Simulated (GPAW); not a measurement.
# SnS: G0W0 with GPAW, start to end, part 2 of 2

Wanted: ground state, empty states, screening and self-energy for SnS.

GPAW 26.7.0; PBE and many-body steps on it, plane waves. Known limits of the many-body steps: not at the basis limit; no spin-orbit coupling.

So far. Step 3 (Bands along the symmetry lines): The gap is 1.523 eV, as in the run before at this level. Step 4 (Empty states on the mesh, 6×4×1 mesh, 263 bands): On this mesh the gap is 1.639 eV. The earlier step found 1.523 eV, so this mesh misses an edge.

### 5. Screening and self-energy, 6×4×1 mesh, 117 bands, screening to 36 eV

Now the one-shot GW correction: screening in the RPA, then the self-energy of the levels asked for.

This step: G0W0 on PBE, plane waves, PAW.

File run.py:

```python
import json
import numpy as np
from gpaw.mpi import world
from gpaw.response.g0w0 import G0W0

gw = G0W0('full.gpw',
    filename='gw',
    kpts=[0],
    bands=(18, 22),
    ecut=36,
    nbands=117,
    truncation='2D',
    integrate_gamma='sphere',
    q0_correction=True,
    frequencies={'type': 'nonlinear', 'domega0': 0.15, 'omega2': 15.0},
    eta=0.1,
    nblocksmax=True)
gw.calculate()
res = {mode: {k: v for k, v in r.items() if k != 'sigma_eskwn'}
       for mode, r in gw.all_results.items()}

if world.rank == 0:
    with open('result.json', 'w') as f:
        json.dump(res, f, default=lambda x: x.tolist())
```

Launch:

```console
mpirun -n 8 gpaw python run.py
```

Numbers of over 12 decimals in the logs are rounded to 6 here.

The log of the run:

```text
Using integrator: PointIntegrator
NonLinearFrequencyDescriptor(from 0.000 to 52.615 eV, 144 points)
Nonperiodic BCs:  [False False  True]
Using integrator: PointIntegrator
NonLinearFrequencyDescriptor(from 0.000 to 52.615 eV, 144 points)
Nonperiodic BCs:  [False False  True]
Applying analytical 2D correction to W:
    Evaluating Gamma point contribution to W on a 19x27x1 grid
  ___  _ _ _
 |   || | | |
 | | || | | |
 |__ ||_____|
 |___|

BZ k-points: Symmetries present (total): 1

  [... matrices ...]
24 k-points: 6 x 4 x 1 Monkhorst-Pack grid + [1/12,1/8,0.000000]
14 k-points in the irreducible part of the Brillouin zone
       k-points in crystal coordinates                weights
   0:     0.00000000    0.00000000    0.00000000          1/24
   1:     0.00000000    0.25000000    0.00000000          2/24
   2:     0.00000000    0.50000000    0.00000000          1/24
   3:     0.16666667   -0.25000000    0.00000000          2/24
   4:     0.16666667    0.00000000    0.00000000          2/24
   5:     0.16666667    0.25000000    0.00000000          2/24
   6:     0.16666667    0.50000000    0.00000000          2/24
   7:     0.33333333   -0.25000000    0.00000000          2/24
   8:     0.33333333    0.00000000    0.00000000          2/24
   9:     0.33333333    0.25000000    0.00000000          2/24
          ...
  13:     0.50000000    0.50000000    0.00000000          1/24

Distributing spins, k-points and bands (1 x 1 x 4) over 1 process
Number of blocks: 8

Quasi particle states:
k-points (IBZ indices): [0]
Band range: (18, 22)
  [... matrices ...]
Computational parameters:
Plane wave cut-off: 36 eV
Number of bands: 117
Coulomb cutoff: 2D
Broadening: 0.1 eV

fxc modes: GW
Kernel: RPA
Using full-frequency real axis integration
Summing all q:

Calculating screened Coulomb potential
2D Coulomb truncation
NonLinearFrequencyDescriptor(from 0.000 to 52.615 eV, 144 points)
Removing empty qpoint cache files...

Calculating chi0 body with:
    Ground state adapter containing:
    Number of spins: 1
    Number of kpoints: 24
    Number of irreducible kpoints: 14
    Number of completely occupied states: 20
    Number of partially occupied states: 20
    Occupied states memory: 10.25390625 M / cpu

    Linear response parametrization:
    q_c: [1.3877787807814457e-17, 0.0, 0.0]
    Number of frequency points: 144
    Planewave cutoff: 36.0
    Number of bands: 117
    Number of planewaves: 103
    Broadening (eta): 0.1
    comm.size: 8
    kncomm.size: 1
    blockcomm.size: 8

    Memory estimate of potentially large arrays:
        chi0_wGG: 2.913849 M / cpu
Integrating chi0 body.

Symmetries of q_c:
    Direct symmetries (Uq -> q): 1
    Indirect symmetries (TUq -> q): 1
In total 2 allowed symmetries.

  [... matrices ...]
14 groups of equivalent kpoints. 41.666667% reduction.

Integral kind: spectral function
Integrating chi0 head and wings.

Symmetries of q_c:
    Direct symmetries (Uq -> q): 1
    Indirect symmetries (TUq -> q): 1
In total 2 allowed symmetries.

  [... matrices ...]
14 groups of equivalent kpoints. 41.666667% reduction.

Integral kind: spectral function wings

Calculating chi0 body with:
    Ground state adapter containing:
    Number of spins: 1
    Number of kpoints: 24
    Number of irreducible kpoints: 14
    Number of completely occupied states: 20
    Number of partially occupied states: 20
    Occupied states memory: 10.25390625 M / cpu

[... the further q-points ...]

Results:
f:      Occupation numbers
eps:     KS-eigenvalues [eV]
vxc:     KS vxc [eV]
exx:     Exact exchange [eV]
sigma:   Self-energies [eV]
dsigma:  Self-energy derivatives
Z:       Renormalization factors
qp:      QP-energies [eV]

k-point 0 (0): (0.000, 0.000, 0.000)                GW
band       f     eps     vxc     exx   sigma  dsigma       Z      qp
                                                                   GW
  18   1.000  -2.200 -13.768 -16.635   2.466  -0.411   0.709  -2.484
  19   1.000  -0.567 -15.103 -17.066   1.805  -0.355   0.738  -0.684
  20   0.000   1.072  -8.963  -5.601  -2.467  -0.292   0.774   1.765
  21   0.000   2.735 -10.677  -6.519  -3.091  -0.318   0.758   3.544
```

Run time: 2.7 min. Hardware: 8 MPI ranks of Arm Neoverse V1, shared host; peak memory 2.8 GiB.

Numbers from this step:

```yaml
g0w0_gap_on_the_points_computed: 2.449 eV
least_direct_g0w0_gap_on_the_computed_points: 2.449 eV
z_at_the_valence_top: 0.7382
z_at_the_conduction_bottom: 0.7738
starting_gap_on_the_mesh: 1.639 eV
k_of_the_valence_top: 0, 0, 0
k_of_the_conduction_bottom: 0, 0, 0
```

The gap on the mesh goes from 1.64 eV to 2.45 eV, a correction of +0.81 eV. The start differs from the 1.52 eV found before because the two sample other k points.

Limits: finite bands, cutoff and mesh; no spin-orbit coupling. v1 is the top filled band, c1 the lowest empty one. The levels before and after the correction (eV, zero at the valence-band top of each column):

```tsv
	conduction bottom	valence top
Kohn-Sham	1.64	0.00
G0W0	2.45	0.00
```

```tsv
	level	energy (eV)
Kohn-Sham	Γ v2	-1.633
Kohn-Sham	Γ v1	0.000
Kohn-Sham	Γ c1	1.639
Kohn-Sham	Γ c2	3.302
G0W0	Γ v2	-1.800
G0W0	Γ v1	0.000
G0W0	Γ c1	2.449
G0W0	Γ c2	4.228
```

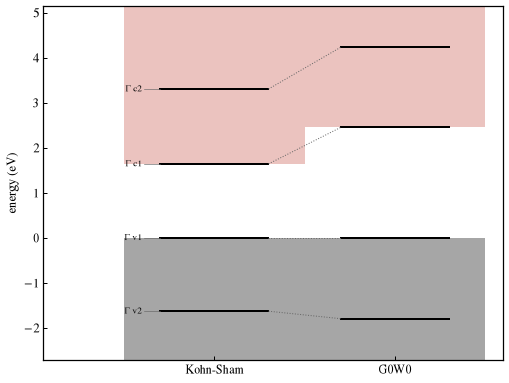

Levels before and after the correction. Shaded: valence and conduction bands.

### 6. Where the time went

Times are wall times on 8 MPI ranks of Arm Neoverse V1, shared host. The host was busy with other work, so they are no guide to cost.

```tsv
step	time	share	memory (GiB)
ground state	47 s	9 %	1.5
bands along the symmetry lines	92 s	17 %	1.6
empty states on the mesh	4 min	44 %	2.5
screening and self-energy	2.7 min	30 %	2.8
```

### 7. Summary of results

| Item | Value |
| --- | --- |
| PBE gap | 1.52 eV, indirect |
| G0W0 gap on the mesh | 2.45 eV |
| G0W0 gap over the zone (rigid shift) | 2.33 eV |
| GW settings | 6×4×1 mesh, 117 bands, screening to 36 eV, full frequency, Hilbert transform |
| known limits | not at the basis limit; no spin-orbit coupling |

In words: G0W0 moves the gap on the mesh from 1.64 eV to 2.45 eV (+0.81 eV), with Z of 0.74 and 0.77 at the edges. The mesh misses the band edges by 0.12 eV in all; a rigid shift gives 2.33 eV for the zone. Only 1 of the mesh's irreducible points was corrected, so a valley elsewhere could overtake. Bands and cutoff are finite, so the gap is not at the basis limit. The miss can reach some tenths of an eV and take either sign; the mesh is an error of its own. These stock PAW sets were not made for GW. In the G0W0 run levels were corrected at 1 k point alone, so a gap called «on the mesh» is the least over those, and an edge elsewhere would be missed. A denser mesh or path gives a starting gap of 1.52 eV: the GW mesh misses a band edge, so its gaps are not the fundamental one. Mesh or cutoff lie under what a gap needs, so these runs test behaviour and cost; their gaps are not to be quoted. The many-body steps are scalar-relativistic: spin-orbit coupling is not in them.

[Paths, hosts, dates, memory and timing lines, banners, echoed tables and standing remarks are left out of the program output.]

[Logs are printed without paths, hosts, clocks, repeated set-up lines and the standing remarks that a program may print on its own settings, such as how far it seeks lower states.]

[Runs of the session that timed out or met a known fault of the program may be left out.]

[Hosts, paths, dates, database ids (printed as entryN), source tags and the programs' standing remarks are cut or masked in the printed files.]
